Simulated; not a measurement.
# Zn_C in C (Fd-3m), charge −1, part 2 of 2

Wanted: the geometry of Zn_C at charge −1 in C (Fd-3m), and the states that it brings. We take a cell of 128 host atoms with 1 C taken out and 1 Zn put in.

Plane-wave PAW DFT, PBEsol; relaxation and single points of a defect supercell at fixed charge in a uniform background.

So far: The structure; Relaxation, PBEsol.

## Step 3: Single point on the relaxed structure

Level of this step: plane-wave PAW DFT, PBEsol; single point of a charged defect supercell on the structure relaxed with PBEsol; PAW set soft_1.

The relaxed structure is kept and the sampling changed to a 2×2×2 shifted mesh. This run also reports how far each state near the gap is spread, and the spin density at the nuclei.

The sampling is now a 2×2×2 shifted mesh.

Contents of qm1_M1.point/input.yaml:

```yaml
crystal:
  checkpoint: "../qm1_M1.relax.run"
  host: checkpoint
total_charge: -1
basis:
  ecutwfc: 420
  xc_grid: 2
hamiltonian:
  xc: pbesol
  pseudopotentials: { kind: paw, paw: { folder: soft_1 }, xc_functional: pbe }
kpoints:
  mp_grid: { grid: [2, 2, 2], shift: [0.5, 0.5, 0.5] }
magnetization:
  spin_polarized: true
  initial_magnetization: 1
  spin_locking: { lock_magnetization: hard }
scf:
  occupations: { method: fermi_dirac, width: 0.01 }
  max_iter: 80
output:
  forces: true
  eigenvalues: true
  charged_corrections:
    epsilon: 5.87
    static_epsilon: 5.87
    defect_position: [0.5, 0.5, 0.5]
  eigenstates: { localisation: true }
  populations: true
  efg: {}
checkpoint:
  read: "../qm1_M1.relax.run"
  write: "../qm1_M1.point.run"
  compress: false
  write_wavefunctions: false
  write_every: 100000
```

On the command line:

```bash
dft run input.yaml --threads 4 --pin off --max-ram 15073MiB --backend cpu --events-out ev --progress --plain --runs-dir out
```

Numbers of over 12 decimals in the logs are rounded to 6 here.

What it wrote:

```text
[...]
crystal.checkpoint: the structure is that of <dir>, a `relax` run, at its step 10: its result, under pbesol at a charge of -1 e; 128 atoms read, 0 with a starting moment; crystal.structure_sha256 for this input is
[...]
Crystal: 128 atoms, lattice volume = 718.100 Å³
Basis set: ecut = 420 eV, 14163 PW (Γ), exchange–correlation on 144×144×144 points (8 copies of the dense FFT grid, shifted against one another)
Bands: 389, of which v1, the nominal top of the filled ones, is band 261 counted from 1 (260 counted from 0)
Symmetry: 1 space group operations
[...]
k-points: 4 of 8 (time reversal used)
[...]
Stability of the state it starts from, as read at its close in the collinear treatment: not read negative (Ritz values of 1 − χ₀K, real part plus size of imaginary part, from 1.1 to 4.2, by its mixing steps under no symmetry); [...]
Starting moments: Σ|m| = 1 μB on 128 of 128 sites; this step starts from the density that it was given
[...]
iter 1 solved again at ethr=3.32e-5 eV; its pass at ethr=3.10e-3 eV (dr2=1.73e-1 eV) is discarded
[...]
SCF iter  10: F=-34583.213563 eV  HF=-34583.213563 eV  |F-HF|=1.46e-10  |Δ(HF+E_count)|=   1.21e-9  Δρ=1.75e-7 (↑1.37e-7 ↓1.75e-7)  dr2=3.04e-10  dr2_m=5.60e-11  M=1.000 μB ∫|m|=1.056 μB  ethr=1.00e-12  ⟨swp⟩=3.0  Hψ=5252  notcnv=0
SCF 1 converged in 10 iterations: F = -34583.213563 eV  dr2 = 3.04e-10
[...]
SCF converged after 10 iterations
[...]
Magnetization: 1.0000 μB (261.0000 up, 260.0000 down)
Absolute magnetization: 1.0580 μB (∫|ρ↑−ρ↓|, with the PAW one-centre terms)
[...]
Per-site moments (μB) at R_I (Å): [(-2.3857662068728707e-5, 0.634507), (0.000364541, 0.634231), (-6.582024666187352e-5, 0.634120), [... 125 left out ...]
Free energy (F): -34583.213563 eV
[...]
Internal energy: -34583.211588 eV  (E = F + TS)
E sigma→0 (E₀):  -34583.212576 eV
Entropy (-TS):   -0.001975 eV (-0.015 meV/atom)
Fermi energy:    15.032454 (↑ 16.465209, ↓ 15.032454) eV
[...]
--- Forces (eV/Å), atoms counted from 1 ---
  atom   1  C      0.03307967     0.03627029     0.03636082
  atom   2  C     -0.02672340    -0.03922577    -0.03943976
  [... 51 atoms left out ...]
  atom  54  C     -0.06098001     0.27124990     0.27974254
  atom  55  C      0.12489235    -0.14922927    -0.01959277
  [... 5 atoms left out ...]
  atom  61  C      0.12622009    -0.02094406    -0.15371351
  [... 15 atoms left out ...]
  atom  77  C      0.04556161    -0.01606541     0.00602144
  atom  78  C     -0.42986180     0.04385277     0.24094114
  [... 5 atoms left out ...]
  atom  84  C     -0.42922468     0.23239371     0.04594213
  atom  85  Zn     0.40108330    -0.19234659    -0.20073507
  atom  86  C     -0.08634169    -0.05172777    -0.04857336
  [... 22 atoms left out ...]
  atom 109  C      0.06217228    -0.01067088    -0.07961517
  [... 5 atoms left out ...]
  atom 115  C      0.06519010    -0.07372560    -0.01371047
  [... 13 atoms left out ...]
  max |Σ_I F_I| component: 2.79e-6 eV/Å
--- PAW observables at the nuclei: V_zz in 10²¹ V/m², potentials from the cell's mean, atoms counted from 1 ---
  [... 106 lines on atoms farther from the defect left out ...]
  atom  54  C  V_zz =    -3.141379   η = 0.0930   by run symmetry: allowed
            electrostatic potential = -421.142333 V   contact ρ = 859.794950 e/Å³   contact ρ_s (e/Å³): all electrons +0.128625, valence +0.308714
  atom  55  C  V_zz =    -0.591775   η = 0.1978   by run symmetry: allowed
[...]
atom  61  C  V_zz =    -0.590006   η = 0.2004   by run symmetry: allowed
[...]
atom  77  C  V_zz =    -0.826533   η = 0.1378   by run symmetry: allowed
[...]
atom  78  C  V_zz =    -3.690263   η = 0.0900   by run symmetry: allowed
[...]
atom  84  C  V_zz =    -3.696537   η = 0.0892   by run symmetry: allowed
[...]
atom  85  Zn V_zz =   +10.421910   η = 0.7428   by run symmetry: allowed
[...]
atom  86  C  V_zz =    -4.973959   η = 0.0109   by run symmetry: allowed
[...]
atom 109  C  V_zz =    -0.594639   η = 0.0823   by run symmetry: allowed
[...]
atom 115  C  V_zz =    -0.596386   η = 0.0792   by run symmetry: allowed
[...]
--- Charged-cell corrections in eV (Makov–Payne, q = -1.000 e, ε = 5.870) ---
[...]
E_corr1          = +0.395605  (monopole, q²α_M/2εL)
[...]
--- Band table (eV; the first three rows and the last of 8) ---
[...]
[... further k-points left out ...]
--- Löwdin populations: 128 sites ---
  site symbol       q [e]    m [muB]
     0      C      3.9922    -0.0001
     1      C      3.9925     0.0006
  [... 51 atoms left out ...]
    53      C      4.3476     0.2550
    54      C      3.9930    -0.0016
  [... 5 atoms left out ...]
    60      C      3.9931    -0.0016
  [... 15 atoms left out ...]
    76      C      3.9901    -0.0034
    77      C      4.3850     0.1861
  [... 5 atoms left out ...]
    83      C      4.3854     0.1853
    84     Zn     10.4205     0.0359
    85      C      4.4661     0.0361
  [... 22 atoms left out ...]
   108      C      3.9942     0.0018
  [... 5 atoms left out ...]
   114      C      3.9941     0.0018
  [... 13 atoms left out ...]
  spilling = 0.003777 (of n_electrons = 521.000000)
```

Wall time 5.2 min (4 threads of Arm Neoverse V1, shared host); peak memory 5.6 GiB.

The column dr2 measures how far the density is from self-consistency, as an energy; F and HF (Harris–Foulkes) agree once it is small.

Under PBEsol at a 2×2×2 shifted mesh the largest force component on this structure is 0.43 eV/Å, so it isn't at rest in these settings.

From eigenstates.tsv, first k-point; energies on the run's zero. The participation number counts the atoms that a state is spread over, of 128; bands count from 0.

| spin | band | energy (eV) | occupation | participation | largest share on | share |
| --- | --- | --- | --- | --- | --- | --- |
| down | 253 | 12.317 | 1.00 | 112.5 | C107 | 0.01 |
| down | 254 | 12.323 | 1.00 | 111.7 | C110 | 0.01 |
| down | 255 | 12.729 | 1.00 | 118.8 | C86 | 0.01 |
| down | 256 | 13.190 | 1.00 | 114.4 | C84 | 0.02 |
| down | 257 | 13.191 | 1.00 | 115.2 | C54 | 0.02 |
| down | 258 | 14.885 | 1.00 | 7.6 | C86 | 0.30 |
| down | 259 | 15.052 | 0.13 | 9.1 | C84 | 0.20 |
| down | 260 | 15.264 | 0.00 | 9.7 | C54 | 0.25 |
| down | 261 | 18.130 | 0.00 | 114.8 | C31 | 0.01 |
| down | 262 | 18.147 | 0.00 | 115.7 | C96 | 0.01 |
| down | 263 | 18.192 | 0.00 | 114.2 | C43 | 0.02 |
| up | 255 | 12.720 | 1.00 | 117.9 | C86 | 0.01 |
| up | 256 | 13.166 | 1.00 | 111.9 | C54 | 0.02 |
| up | 257 | 13.169 | 1.00 | 111.5 | C78 | 0.02 |
| up | 258 | 14.773 | 1.00 | 8.0 | C86 | 0.29 |
| up | 259 | 14.819 | 1.00 | 9.6 | C84 | 0.19 |
| up | 260 | 14.956 | 1.00 | 11.8 | C54 | 0.20 |
| up | 261 | 18.125 | 0.00 | 114.9 | C31 | 0.01 |
| up | 262 | 18.141 | 0.00 | 115.7 | C96 | 0.01 |
| up | 263 | 18.186 | 0.00 | 114.5 | C43 | 0.02 |
| up | 264 | 18.205 | 0.00 | 115.5 | C71 | 0.01 |
| up | 265 | 18.209 | 0.00 | 116.3 | C75 | 0.01 |

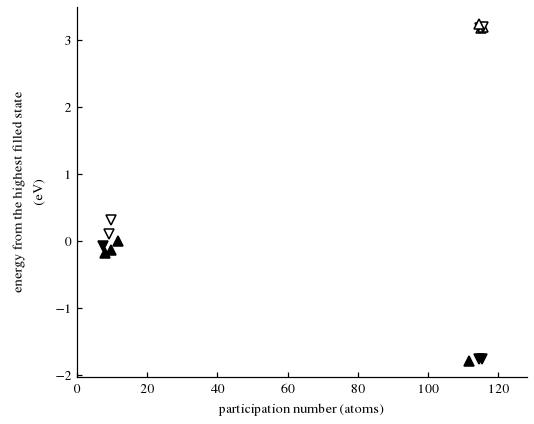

States next to the filling edge at the first k-point: energy against spread. Filled marks are occupied, open marks empty; triangles up and down are the spins.

Valence electrons by atom (Löwdin), nearest atoms first, with the excess over far atoms of the same element, which can also hold differences between inequivalent host sites (the log counts sites from 0):

| atom | distance from the centre (Å) | electrons | excess |
| --- | --- | --- | --- |
| Zn85 | 0.03 | 10.420 | - |
| C54 | 1.78 | 4.348 | 0.355 |
| C78 | 1.79 | 4.385 | 0.392 |
| C84 | 1.79 | 4.385 | 0.393 |
| C86 | 1.79 | 4.466 | 0.474 |
| C55 | 2.53 | 3.993 | 0.000 |
| C61 | 2.53 | 3.993 | 0.000 |
| C109 | 2.54 | 3.994 | 0.002 |

The largest moments in the atoms' spheres: C54 0.10, Zn85 0.08, C78 0.07, C84 0.07, C86 0.01, C30 0.01 μB.

Contact couplings A = (2/3) μ0 ge μB gN μN ρs / (2S h), for each element's most abundant magnetic isotope:

| atom | isotope | distance from the centre (Å) | contact spin density (e/Å³) | A (MHz) |
| --- | --- | --- | --- | --- |
| C54 | 13C | 1.78 | 0.129 | 21.4 |
| Zn85 | 67Zn | 0.03 | -0.471 | -19.5 |
| C78 | 13C | 1.79 | 0.0861 | 14.3 |
| C84 | 13C | 1.79 | 0.0855 | 14.2 |
| C30 | 13C | 3.89 | 0.0604 | 10.1 |
| C24 | 13C | 3.89 | 0.0603 | 10.0 |
| C70 | 13C | 3.90 | 0.0491 | 8.2 |
| C82 | 13C | 3.90 | 0.0489 | 8.1 |
| C22 | 13C | 3.90 | 0.0481 | 8.0 |
| C102 | 13C | 3.89 | 0.0456 | 7.6 |

## Step 4: What came out

| Item | Value |
| --- | --- |
| charge | −1 |
| total moment | 1.00 μB, locked in the input |
| energy gained in the first finished relaxation of this state as set up | 13.28 eV, from the randomly displaced start |
| largest displacement from the ideal sites | 0.25 Å |
| neighbours of Zn85 | C 1.77, C 1.78, C 1.78, C 1.81, C 2.52, C 2.52, C 2.54, C 2.54, C 2.55, C 2.55, C 2.55, C 2.56, C 2.56, C 2.57 Å |
| correction by place-levels, image charge and alignment (PBEsol) | 0.24 eV |
| move of Zn85 off its site | 0.03 Å |
| states at the filling edge | filled in part |

**Reading.** At charge −1 the cell relaxes by 13.28 eV from its start (a figure that depends in part on that start) in its first finished relaxation; after the last one (PBEsol) atoms stand up to 0.25 Å from the ideal sites. place-levels (PBEsol) holds charge −1 at 1 μB, and puts (0/−1) at 1.49 eV and (−1/−2) at 2.69 eV above the valence top, with a gap of 4.02 eV. The energy fell by 13.278 eV from the randomly displaced start; against the sites as typed, C86 ends farthest off, by 0.25 Å. Against a neutral run at the same places, place-levels reads the difference in charge as narrow (1.33 Å where it is widest against the cell, wide from 1.42 Å); the carrier so read can be that of either run. Under PBEsol at a 2×2×2 shifted mesh, some levels at the filling edge are filled in part, under a smearing of 0.01 eV. Keep in mind: PBEsol makes the gap too small and tends to spread out bound carriers; force components of up to 0.43 eV/Å remain in a run at the final settings.

[Logs are printed without paths, hosts, clocks, repeated set-up lines and the standing remarks that a program may print on its own settings, such as how far it seeks lower states.]

[Hosts, paths, dates, database ids (printed as entryN), source tags and the programs' standing remarks are cut or masked in the printed files.]

[A defect's name tells the site on which it was built; relaxed atoms can leave that site.]

[For some hosts the program warned that the k-mesh of the response run may be too coarse for force constants and the static dielectric constant; such warnings are not shown here.]
